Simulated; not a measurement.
# InH3 (triplet): one geometry, many settings at distance In1–H2 = 1.426 Å

What do other methods and options give for InH3 (triplet) at this geometry, and how long do they take?

The runs use an electronic-structure code, Gaussian basis; the settings change from run to run.

32 further runs of the same task are left out: 6 for a known fault of the program, 20 that didn't finish, 6 set aside as unsound or not needed.

**1. The system**

The geometry derives from a PBE0/def2-TZVP stationary point (not a proven minimum). One bond is set to the value named and the two fragments are kept rigid. No spin-orbit coupling is included. Elements past krypton take def2 core potentials.

4 atoms, charge 0, spin multiplicity 3.

Atoms are counted from 1 here; the program's logs count them from 0.

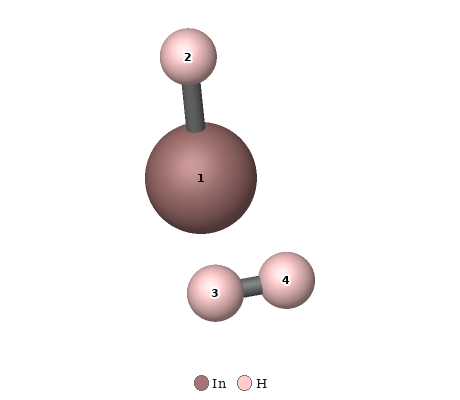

The structure; indium brown, hydrogen pink; atoms are numbered from 1 in the order of the file.

**2. BCCD on ROHF/def2-SVP**

File in.yaml:

```yaml
crystal:
  periodic: [false, false, false]
  atoms:
    - {symbol: In, position_ang: [0.000000, 0.014207, -0.038844]}
    - {symbol: H, position_ang: [0.000000, -1.398668, -0.231869]}
    - {symbol: H, position_ang: [0.384545, -0.109867, 2.328360]}
    - {symbol: H, position_ang: [-0.384545, -0.109867, 2.328360]}
basis:
  gaussian: {orbitals: def2-SVP}
magnetization: {spin_polarized: false, initial_magnetization: 2}
correlation: {method: bccd, electrons: outside_noble_gas, diis_vectors: 12}
scf: {lower_state_search: off}
```

Launch:

```console
> dft run in.yaml --threads 1 --pin off --events-out ev --progress --plain --max-ram 2393MiB
```

Log:

```text
Functional definition: HF
  name "HF"
  cite "Fock, Z. Phys. 61, 126 (1930) doi:10.1007/BF01340294"
  parent pbe
  exchange = exact_x
  correlation = 0
these checks for a lower state are left out or cut short: stability, starts, cluster_reference, orbital_swaps, neighbouring_geometries, increment
494 factors; integrals over basis functions are off by at most 5.4e-4 eV
mean field evaluation 1: about -5191.3648 eV, gradient 8.5e0 eV
mean field evaluation 2: about -5191.3710 eV, gradient 8.5e0 eV
mean field evaluation 4: about -5192.2327 eV, gradient 1.1e0 eV
mean field evaluation 8: about -5192.2525 eV, gradient 3.3e-3 eV
mean field -5192.25251531 eV, -190.8117605025 hartree, gradient 4.8e-7 eV, S^2 2.000000; 0 other end points of the search recorded, 0 dependent functions left out
9 core orbitals not correlated: weight in the atoms' cores, before any rotation towards them, 0.985 or more for the frozen orbitals, at most 0.011 for the correlated occupied ones
reference -5192.25251531 eV, -190.8117605025 hartree; 4, 2 occupied and 28, 30 virtual orbitals, 494 factors
second order -1.63280033 eV of doubles, -0.01559012 eV of singles
cycle   1  -2.02283321 eV  change   -3.7e-1 eV  update   4.8e-2
cycle   2  -2.17365027 eV  change   -1.5e-1 eV  update   2.1e-2
cycle   3  -2.17742884 eV  change   -3.8e-3 eV  update   7.7e-3
cycle   4  -2.17713502 eV  change    2.9e-4 eV  update   2.4e-3
cycle   5  -2.17648304 eV  change    6.5e-4 eV  update   6.8e-4
cycle   6  -2.17646977 eV  change    1.3e-5 eV  update   2.2e-4
cycle   7  -2.17657918 eV  change   -1.1e-4 eV  update   6.5e-5
cycle   8  -2.17656251 eV  change    1.7e-5 eV  update   2.3e-5
cycle   9  -2.17655825 eV  change    4.3e-6 eV  update   8.9e-6
cycle  10  -2.17656371 eV  change   -5.5e-6 eV  update   3.0e-6
Total energy: -5194.42907902 eV, -190.8917477435 hartree
Checks for a lower state left out: stability, starts, cluster_reference, orbital_swaps, neighbouring_geometries, increment
```

Wall time 2.9 s (1 thread of AMD EPYC, shared host).

From the report: correlation -2.1766 eV; largest double amplitude 0.04.

**3. HF/def2-SVP**

Edit in.yaml of step 2 so:

```diff
@@ -9,4 +9,4 @@
   gaussian: {orbitals: def2-SVP}
-magnetization: {spin_polarized: false, initial_magnetization: 2}
-correlation: {method: bccd, electrons: outside_noble_gas, diis_vectors: 12}
-scf: {lower_state_search: off}
+magnetization: {spin_polarized: true, initial_magnetization: 2}
+hamiltonian: {xc: hf}
+output: {forces: true, orbitals: {seedname: orbitals}}
```

The command is unchanged.

Log:

```text
Functional definition: HF
  name "HF"
  cite "Fock, Z. Phys. 61, 126 (1930) doi:10.1007/BF01340294"
  parent pbe
  exchange = exact_x
  correlation = 0
494 factors; integrals over basis functions are off by at most 5.4e-4 eV
mean field evaluation 1: about -5191.3543 eV, gradient 7.2e0 eV
mean field evaluation 2: about -5191.3613 eV, gradient 7.2e0 eV
mean field evaluation 4: about -5192.2724 eV, gradient 1.1e0 eV
mean field evaluation 8: about -5192.3082 eV, gradient 4.9e-3 eV
mean field evaluation 16: about -5192.0884 eV, gradient 1.0e0 eV
mean field -5192.30817066 eV, -190.8138057987 hartree, gradient 2.3e-5 eV, S^2 2.005197; 0 other end points of the search recorded, 0 dependent functions left out
the calculation of the forces begins
reference -5192.30817066 eV, -190.8138057987 hartree; 13, 11 occupied and 28, 30 virtual orbitals, 494 factors
Total energy: -5192.30817066 eV, -190.8138057987 hartree
Atom 0 at     0.000000     0.014207    -0.038844 Å, force    -0.000000     7.108525     0.683454 eV/Å
Atom 1 at     0.000000    -1.398668    -0.231869 Å, force    -0.000000    -7.088805    -0.959681 eV/Å
Atom 2 at     0.384545    -0.109867     2.328360 Å, force    -0.440486    -0.009860     0.138114 eV/Å
Atom 3 at    -0.384545    -0.109867     2.328360 Å, force     0.440486    -0.009860     0.138114 eV/Å
Dipole moment:    -0.000000     0.040256     0.155291 e Å
```

Wall time 2.2 s (1 thread of AMD EPYC, shared host).

From the report: ⟨S²⟩ of the determinant 2.005 (pure triplet: 2.00).

**4. MP2 on ROHF/def2-mTZVP**

Edit in.yaml of step 3 so:

```diff
@@ -8,5 +8,4 @@
 basis:
-  gaussian: {orbitals: def2-SVP}
-magnetization: {spin_polarized: true, initial_magnetization: 2}
-hamiltonian: {xc: hf}
-output: {forces: true, orbitals: {seedname: orbitals}}
+  gaussian: {orbitals: def2-mTZVP}
+magnetization: {spin_polarized: false, initial_magnetization: 2}
+correlation: {method: mp2, electrons: all}
```

Launched as before.

Log:

```text
Functional definition: HF
  name "HF"
  cite "Fock, Z. Phys. 61, 126 (1930) doi:10.1007/BF01340294"
  parent pbe
  exchange = exact_x
  correlation = 0
546 factors; integrals over basis functions are off by at most 1.4e-3 eV
mean field evaluation 1: about -5191.1452 eV, gradient 8.6e0 eV
mean field evaluation 2: about -5191.1919 eV, gradient 8.7e0 eV
mean field evaluation 4: about -5192.1856 eV, gradient 1.6e0 eV
mean field evaluation 8: about -5192.2202 eV, gradient 8.0e-2 eV
mean field evaluation 16: about -5191.5636 eV, gradient 2.8e0 eV
mean field -5192.22029517 eV, -190.8105764342 hartree, gradient 2.2e-6 eV, S^2 2.000000; 2 other end points of the search recorded, 0 dependent functions left out
mean field evaluation 32: about -5192.2769 eV, gradient 2.9e-1 eV
reference -5192.22029517 eV, -190.8105764342 hartree; 13, 11 occupied and 32, 34 virtual orbitals, 546 factors
second order -3.85021291 eV of doubles, -0.03812384 eV of singles
Total energy: -5196.10863192 eV, -190.9534701741 hartree
```

Run time: 3.1 s. Hardware: 1 thread of AMD EPYC, shared host.

**5. BCCD(T) on ROHF/def2-SVP**

Edit in.yaml of step 4 so:

```diff
@@ -8,4 +8,5 @@
 basis:
-  gaussian: {orbitals: def2-mTZVP}
+  gaussian: {orbitals: def2-SVP}
 magnetization: {spin_polarized: false, initial_magnetization: 2}
-correlation: {method: mp2, electrons: all}
+correlation: {method: bccd_t, electrons: outside_noble_gas}
+scf: {lower_state_search: light}
```

The command is unchanged.

Log:

```text
Functional definition: HF
  name "HF"
  cite "Fock, Z. Phys. 61, 126 (1930) doi:10.1007/BF01340294"
  parent pbe
  exchange = exact_x
  correlation = 0
494 factors; integrals over basis functions are off by at most 5.4e-4 eV
mean field evaluation 1: about -5191.3648 eV, gradient 8.5e0 eV
mean field evaluation 2: about -5191.3710 eV, gradient 8.5e0 eV
mean field evaluation 4: about -5192.2327 eV, gradient 1.1e0 eV
mean field evaluation 8: about -5192.2525 eV, gradient 3.3e-3 eV
mean field evaluation 16: about -5192.2425 eV, gradient 2.6e-1 eV
mean field evaluation 32: about -5191.0065 eV, gradient 2.1e-3 eV
mean field -5192.25251531 eV, -190.8117605025 hartree, gradient 4.8e-7 eV, S^2 2.000000; 3 other end points of the search recorded, 0 dependent functions left out
determinant -5192.25251531 eV, -190.8117605025 hartree, with singles and doubles -5194.44460903 eV, -190.8923184609 hartree
determinant -5191.00646010 eV, -190.7659688180 hartree, with singles and doubles -5193.23015068 eV, -190.8476879397 hartree
9 core orbitals not correlated: weight in the atoms' cores, before any rotation towards them, 0.985 or more for the frozen orbitals, at most 0.011 for the correlated occupied ones
reference -5192.25251531 eV, -190.8117605025 hartree; 4, 2 occupied and 28, 30 virtual orbitals, 494 factors
second order -1.63280033 eV of doubles, -0.01559012 eV of singles
cycle   1  -2.17140012 eV  change   -1.0e-1 eV  update   1.6e-2
cycle   2  -2.17357370 eV  change   -2.2e-3 eV  update   5.7e-3
cycle   3  -2.17637592 eV  change   -2.8e-3 eV  update   2.4e-3
cycle   4  -2.17665886 eV  change   -2.8e-4 eV  update   8.4e-4
cycle   5  -2.17653999 eV  change    1.2e-4 eV  update   2.5e-4
cycle   6  -2.17654573 eV  change   -5.7e-6 eV  update   7.5e-5
cycle   7  -2.17655687 eV  change   -1.1e-5 eV  update   2.5e-5
cycle   8  -2.17656152 eV  change   -4.6e-6 eV  update   1.1e-5
cycle   9  -2.17656276 eV  change   -1.2e-6 eV  update   3.5e-6
perturbative correction -0.02482861 eV, -0.0009124345 hartree
Total energy: -5194.45390668 eV, -190.8926601431 hartree
```

Wall time 6 s (1 thread of AMD EPYC, shared host).

From the report: correlation -2.2014 eV; largest double amplitude 0.04.

**6. MRCISD+Q(relaxed)(4,7)/def2-SVP**

Edit in.yaml of step 5 so:

```diff
@@ -10,3 +10,3 @@
 magnetization: {spin_polarized: false, initial_magnetization: 2}
-correlation: {method: bccd_t, electrons: outside_noble_gas}
-scf: {lower_state_search: light}
+correlation: {method: fic_mrcisd_q_relaxed, electrons: outside_noble_gas, active_space: {window: {electrons: 4, orbitals: 7}}}
+accuracy: high
```

Same command.

Log:

```text
Functional definition: HF
  name "HF"
  cite "Fock, Z. Phys. 61, 126 (1930) doi:10.1007/BF01340294"
  parent pbe
  exchange = exact_x
  correlation = 0
967 factors; integrals over basis functions are off by at most 3.0e-9 eV
mean field evaluation 1: about -5191.3615 eV, gradient 8.5e0 eV
mean field evaluation 2: about -5191.3702 eV, gradient 8.5e0 eV
mean field evaluation 4: about -5192.2331 eV, gradient 1.1e0 eV
mean field evaluation 8: about -5192.2526 eV, gradient 3.5e-3 eV
mean field evaluation 16: about -5191.5850 eV, gradient 2.8e0 eV
mean field -5192.25256809 eV, -190.8117624421 hartree, gradient 8.8e-8 eV, S^2 2.000000; 2 other end points of the search recorded, 0 dependent functions left out
reference -5192.25256809 eV, -190.8117624421 hartree; 13, 11 occupied and 28, 30 virtual orbitals, 967 factors
state -5193.17092673 eV, -190.8455114997 hartree
contracted CI cycle   1: correlation -0.00000000 eV, -0.0000000000 hartree, residual 7.82e0 eV
contracted CI cycle   2: correlation -1.17149598 eV, -0.0430516833 hartree, residual 1.68e0 eV
contracted CI cycle   3: correlation -1.23453312 eV, -0.0453682555 hartree, residual 7.25e-1 eV
contracted CI cycle   4: correlation -1.24620804 eV, -0.0457973008 hartree, residual 3.74e-1 eV
contracted CI cycle   5: correlation -1.24924990 eV, -0.0459090872 hartree, residual 1.72e-1 eV
contracted CI cycle   6: correlation -1.24986753 eV, -0.0459317845 hartree, residual 8.17e-2 eV
contracted CI cycle   7: correlation -1.25001021 eV, -0.0459370280 hartree, residual 3.55e-2 eV
contracted CI cycle   8: correlation -1.25003837 eV, -0.0459380629 hartree, residual 1.55e-2 eV
contracted CI cycle   9: correlation -1.25004346 eV, -0.0459382497 hartree, residual 7.63e-3 eV
contracted CI cycle  10: correlation -1.25004474 eV, -0.0459382967 hartree, residual 3.56e-3 eV
contracted CI cycle  11: correlation -1.25004504 eV, -0.0459383079 hartree, residual 1.92e-3 eV
contracted CI cycle  12: correlation -1.25004512 eV, -0.0459383108 hartree, residual 8.82e-4 eV
contracted CI cycle  13: correlation -1.25004513 eV, -0.0459383114 hartree, residual 3.79e-4 eV
contracted CI cycle  14: correlation -1.25004514 eV, -0.0459383115 hartree, residual 1.61e-4 eV
contracted CI cycle  15: correlation -1.25004514 eV, -0.0459383115 hartree, residual 6.90e-5 eV
contracted CI cycle  16: correlation -1.25004514 eV, -0.0459383115 hartree, residual 2.83e-5 eV
contracted CI cycle  17: correlation -1.25004514 eV, -0.0459383115 hartree, residual 1.21e-5 eV
contracted CI cycle  18: correlation -1.25004514 eV, -0.0459383115 hartree, residual 5.07e-6 eV
contracted CI cycle  19: correlation -1.25004514 eV, -0.0459383115 hartree, residual 2.54e-6 eV
state -5193.17092673 eV, -190.8455114997 hartree; corrected -5194.46983094 eV, -190.8932453490 hartree
state -5192.99263601 eV, -190.8389594367 hartree
contracted CI cycle   1: correlation 0.00000000 eV, 0.0000000000 hartree, residual 8.92e0 eV
contracted CI cycle   2: correlation -1.35458165 eV, -0.0497799574 hartree, residual 1.69e0 eV
contracted CI cycle   3: correlation -1.41432276 eV, -0.0519754026 hartree, residual 6.08e-1 eV
contracted CI cycle   4: correlation -1.42300946 eV, -0.0522946330 hartree, residual 3.04e-1 eV
contracted CI cycle   5: correlation -1.42511177 eV, -0.0523718914 hartree, residual 1.39e-1 eV
contracted CI cycle   6: correlation -1.42548275 eV, -0.0523855250 hartree, residual 6.62e-2 eV
contracted CI cycle   7: correlation -1.42557504 eV, -0.0523889164 hartree, residual 2.71e-2 eV
contracted CI cycle   8: correlation -1.42559307 eV, -0.0523895791 hartree, residual 1.20e-2 eV
contracted CI cycle   9: correlation -1.42559644 eV, -0.0523897029 hartree, residual 6.09e-3 eV
contracted CI cycle  10: correlation -1.42559735 eV, -0.0523897362 hartree, residual 3.13e-3 eV
contracted CI cycle  11: correlation -1.42559755 eV, -0.0523897438 hartree, residual 1.49e-3 eV
contracted CI cycle  12: correlation -1.42559760 eV, -0.0523897454 hartree, residual 5.52e-4 eV
contracted CI cycle  13: correlation -1.42559760 eV, -0.0523897456 hartree, residual 2.31e-4 eV
contracted CI cycle  14: correlation -1.42559760 eV, -0.0523897456 hartree, residual 8.94e-5 eV
contracted CI cycle  15: correlation -1.42559760 eV, -0.0523897456 hartree, residual 3.55e-5 eV
contracted CI cycle  16: correlation -1.42559760 eV, -0.0523897456 hartree, residual 1.65e-5 eV
contracted CI cycle  17: correlation -1.42559760 eV, -0.0523897456 hartree, residual 7.93e-6 eV
contracted CI cycle  18: correlation -1.42559760 eV, -0.0523897456 hartree, residual 4.10e-6 eV
state -5192.99263601 eV, -190.8389594367 hartree; corrected -5194.47488378 eV, -190.8934310375 hartree
state -5192.99263601 eV, -190.8389594367 hartree; corrected -5194.47488378 eV, -190.8934310375 hartree
state -5193.00050237 eV, -190.8392485201 hartree
contracted CI cycle   1: correlation 0.00000000 eV, 0.0000000000 hartree, residual 9.13e0 eV
contracted CI cycle   2: correlation -1.34281175 eV, -0.0493474218 hartree, residual 2.13e0 eV
contracted CI cycle   3: correlation -1.41556698 eV, -0.0520211272 hartree, residual 8.88e-1 eV
contracted CI cycle   4: correlation -1.42888534 eV, -0.0525105679 hartree, residual 3.79e-1 eV
contracted CI cycle   5: correlation -1.43157870 eV, -0.0526095470 hartree, residual 1.87e-1 eV
contracted CI cycle   6: correlation -1.43218077 eV, -0.0526316725 hartree, residual 8.73e-2 eV
contracted CI cycle   7: correlation -1.43231044 eV, -0.0526364379 hartree, residual 3.85e-2 eV
contracted CI cycle   8: correlation -1.43233351 eV, -0.0526372857 hartree, residual 1.64e-2 eV
contracted CI cycle   9: correlation -1.43233828 eV, -0.0526374607 hartree, residual 7.46e-3 eV
contracted CI cycle  10: correlation -1.43233935 eV, -0.0526375002 hartree, residual 3.40e-3 eV
contracted CI cycle  11: correlation -1.43233954 eV, -0.0526375074 hartree, residual 1.59e-3 eV
contracted CI cycle  12: correlation -1.43233960 eV, -0.0526375093 hartree, residual 8.91e-4 eV
contracted CI cycle  13: correlation -1.43233961 eV, -0.0526375100 hartree, residual 4.91e-4 eV
contracted CI cycle  14: correlation -1.43233962 eV, -0.0526375102 hartree, residual 2.79e-4 eV
contracted CI cycle  15: correlation -1.43233962 eV, -0.0526375102 hartree, residual 1.37e-4 eV
contracted CI cycle  16: correlation -1.43233962 eV, -0.0526375102 hartree, residual 5.92e-5 eV
contracted CI cycle  17: correlation -1.43233962 eV, -0.0526375102 hartree, residual 2.65e-5 eV
state -5193.00050237 eV, -190.8392485201 hartree; corrected -5194.48272724 eV, -190.8937192791 hartree
state -5193.00050237 eV, -190.8392485201 hartree; corrected -5194.48272724 eV, -190.8937192791 hartree
the orbitals are reached from a further start. From the first start the search ends at -5193.17091281 eV, -190.8455109880 hartree
WARN: the results are in doubt because another end's mean lies 0.170 eV lower, and its corrected mean 0.013 eV higher
Total energy: -5194.48272724 eV, -190.8937192791 hartree
In doubt: another end's mean lies 0.170 eV lower, and its corrected mean 0.013 eV higher
```

It took 27 s on 1 thread of AMD EPYC, shared host.

From the report: 220 determinants; active occupations 1.97, 1.00, 1.00, 0.02, 0.01, 0.00, 0.00. Mind the lines of doubt at the end of the log.

**7. MP2 on UHF/def2-SVP**

File in.yaml:

```yaml
crystal:
  periodic: [false, false, false]
  atoms:
    - {symbol: In, position_ang: [0.000000, 0.014207, -0.038844]}
    - {symbol: H, position_ang: [0.000000, -1.398668, -0.231869]}
    - {symbol: H, position_ang: [0.384545, -0.109867, 2.328360]}
    - {symbol: H, position_ang: [-0.384545, -0.109867, 2.328360]}
basis:
  gaussian: {orbitals: def2-SVP}
magnetization: {spin_polarized: true, initial_magnetization: 2}
correlation: {method: mp2, electrons: valence}
```

Same command.

Log:

```text
Functional definition: HF
  name "HF"
  cite "Fock, Z. Phys. 61, 126 (1930) doi:10.1007/BF01340294"
  parent pbe
  exchange = exact_x
  correlation = 0
494 factors; integrals over basis functions are off by at most 5.4e-4 eV
mean field evaluation 1: about -5191.3543 eV, gradient 7.2e0 eV
mean field evaluation 2: about -5191.3613 eV, gradient 7.2e0 eV
mean field evaluation 4: about -5192.2724 eV, gradient 1.1e0 eV
mean field evaluation 8: about -5192.3082 eV, gradient 4.9e-3 eV
mean field evaluation 16: about -5192.2021 eV, gradient 1.2e0 eV
mean field -5192.30817066 eV, -190.8138057987 hartree, gradient 9.7e-6 eV, S^2 2.005197; 2 other end points of the search recorded, 0 dependent functions left out
4 core orbitals not correlated: weight in the atoms' cores, before any rotation towards them, 1.000 or more for the frozen orbitals, at most 0.000 for the correlated occupied ones
reference -5192.30817066 eV, -190.8138057987 hartree; 9, 7 occupied and 28, 30 virtual orbitals, 494 factors
second order -2.46209541 eV of doubles, -0.00000000 eV of singles
Total energy: -5194.77026607 eV, -190.9042861362 hartree
```

It took 2.1 s on 1 thread of AMD EPYC, shared host.

From the report: ⟨S²⟩ of the determinant 2.005 (pure triplet: 2.00).

**8. BCCD(T)/def2-SVP**

Edit in.yaml of step 7 so:

```diff
@@ -10,2 +10,4 @@
 magnetization: {spin_polarized: true, initial_magnetization: 2}
-correlation: {method: mp2, electrons: valence}
+hamiltonian: {xc: {name: PBE0}}
+correlation: {method: bccd_t, electrons: all}
+output: {forces: true}
```

Same command.

Log:

```text
Functional definition: PBE0
  name "PBE0"
  cite "Adamo & Barone, J. Chem. Phys. 110, 6158 (1999) doi:10.1063/1.478522"
  cite "Perdew, Burke & Ernzerhof, Phys. Rev. Lett. 77, 3865 (1996) doi:10.1103/PhysRevLett.77.3865"
  parent pbe
  parameter a = 0.25
  parameter kappa = 0.804
  parameter beta = 0.06672455060314922
  exchange = (1 - a)*pbe_x(kappa = kappa, mu = beta*pi^2/3) + a*exact_x
  correlation = pbe_c(beta = beta)
494 factors; integrals over basis functions are off by at most 5.4e-4 eV
mean field evaluation 1: about -5217.7418 eV, gradient 7.4e0 eV
mean field evaluation 2: about -5217.7878 eV, gradient 7.4e0 eV
mean field evaluation 4: about -5218.2752 eV, gradient 5.8e-1 eV
mean field evaluation 8: about -5218.2790 eV, gradient 4.2e-2 eV
mean field evaluation 16: about -5218.2790 eV, gradient 3.0e-5 eV
mean field -5218.27904906 eV, -191.7682179762 hartree, gradient 4.5e-6 eV, S^2 2.002626; 2 other end points of the search recorded, 0 dependent functions left out
reference -5191.99132158 eV, -190.8021618100 hartree; 13, 11 occupied and 28, 30 virtual orbitals, 494 factors
second order -3.11845141 eV of doubles, -0.21004053 eV of singles
cycle   1  -3.58760343 eV  change   -2.6e-1 eV  update   5.8e-2
cycle   2  -3.72792018 eV  change   -1.4e-1 eV  update   1.7e-2
cycle   3  -3.75758063 eV  change   -3.0e-2 eV  update   7.0e-3
cycle   4  -3.75701337 eV  change    5.7e-4 eV  update   2.2e-3
cycle   5  -3.75630539 eV  change    7.1e-4 eV  update   7.5e-4
cycle   6  -3.75594329 eV  change    3.6e-4 eV  update   2.8e-4
cycle   7  -3.75592126 eV  change    2.2e-5 eV  update   1.1e-4
cycle   8  -3.75592359 eV  change   -2.3e-6 eV  update   3.0e-5
cycle   9  -3.75591384 eV  change    9.8e-6 eV  update   8.9e-6
cycle  10  -3.75591323 eV  change    6.1e-7 eV  update   3.2e-6
cycle  11  -3.75591372 eV  change   -4.9e-7 eV  update   1.3e-6
cycle  12  -3.75591377 eV  change   -4.4e-8 eV  update   4.2e-7
perturbative correction -0.09050914 eV, -0.0033261497 hartree
the calculation of the forces begins
mean field evaluation 32: about -5191.9913 eV, gradient 5.4e0 eV
Total energy: -5195.83774449 eV, -190.9435152447 hartree
Atom 0 at     0.000000     0.014207    -0.038844 Å, force    -0.000000     6.611241     0.791679 eV/Å
Atom 1 at     0.000000    -1.398668    -0.231869 Å, force    -0.000000    -6.596941    -0.885548 eV/Å
Atom 2 at     0.384545    -0.109867     2.328360 Å, force     0.135149    -0.007150     0.046935 eV/Å
Atom 3 at    -0.384545    -0.109867     2.328360 Å, force    -0.135149    -0.007150     0.046935 eV/Å
Dipole moment:     0.000000     0.012421     0.136825 e Å
```

Run time: 37 s. Hardware: 1 thread of AMD EPYC, shared host; peak memory 0.27 GiB.

From the report: ⟨S²⟩ of the determinant 2.003 (pure triplet: 2.00); correlation -3.8464 eV; largest double amplitude 0.04.

(Part 1 of 2 ends here.)
